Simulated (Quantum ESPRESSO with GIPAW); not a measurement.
# ¹³C powder pattern of CO₂ at rest

CO₂ (space group Pbcn, No. 60). The magnetic shielding tensors come from a GIPAW calculation (PBEsol, Quantum ESPRESSO), after the atoms had been relaxed in the given cell. Shifts (zero: tetramethylsilane) follow from the shieldings by a line fitted to 5 measured values of other solids, which scatter about it by 0.8 ppm. The plot shows what the C site would give in a powder that doesn't spin, from the shielding tensor alone; couplings to other nuclei are left out, and 5.0 ppm of broadening is added.

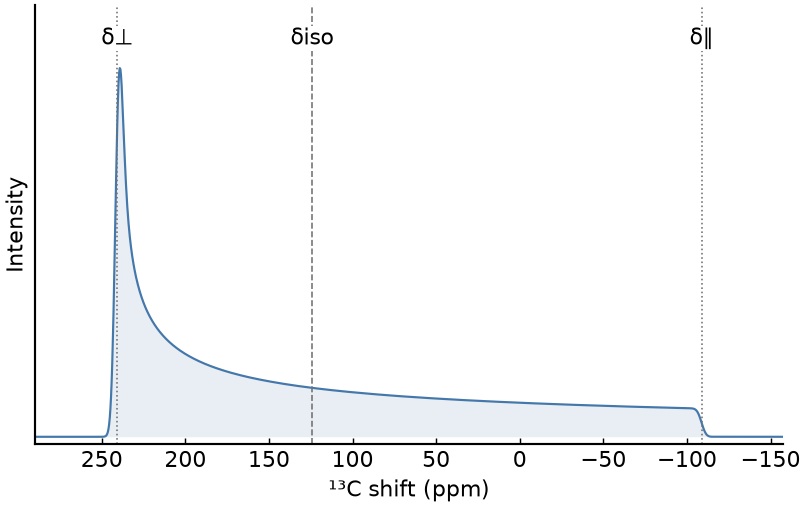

Each C atom has two O at 1.17 Å. Two of the three principal shifts coincide, so the pattern has one high edge at δ⊥ = 240.8 ppm, where the field lies across the unique axis, and runs out at δ∥ = −108.7 ppm, where it lies along it. Far more crystallites have the axis across the field than along it, which is why the edge at δ⊥ is the high one. The span is 349.8 ppm. Fast spinning at the magic angle would gather all this into one line at the mean, 124.3 ppm. CO₂ is solid only when cold or compressed.

Measured cost of this study's runs, whether or not they are used above (PBEsol, CO2, 12 atoms, k-mesh 3×2×3, cutoff 55 Ry), all on 4 MPI ranks of Arm Neoverse V1, shared host:

| program | run | wall time |
| --- | --- | --- |
| Quantum ESPRESSO's pw.x | SCF | 53 s |
| Quantum ESPRESSO's gipaw.x | NMR shieldings | 3 min |

Each time is that of one step. Some steps read the files of earlier runs, which need not all be listed here.

[This study's Quantum ESPRESSO runs used a patched development version (8.0dev).]
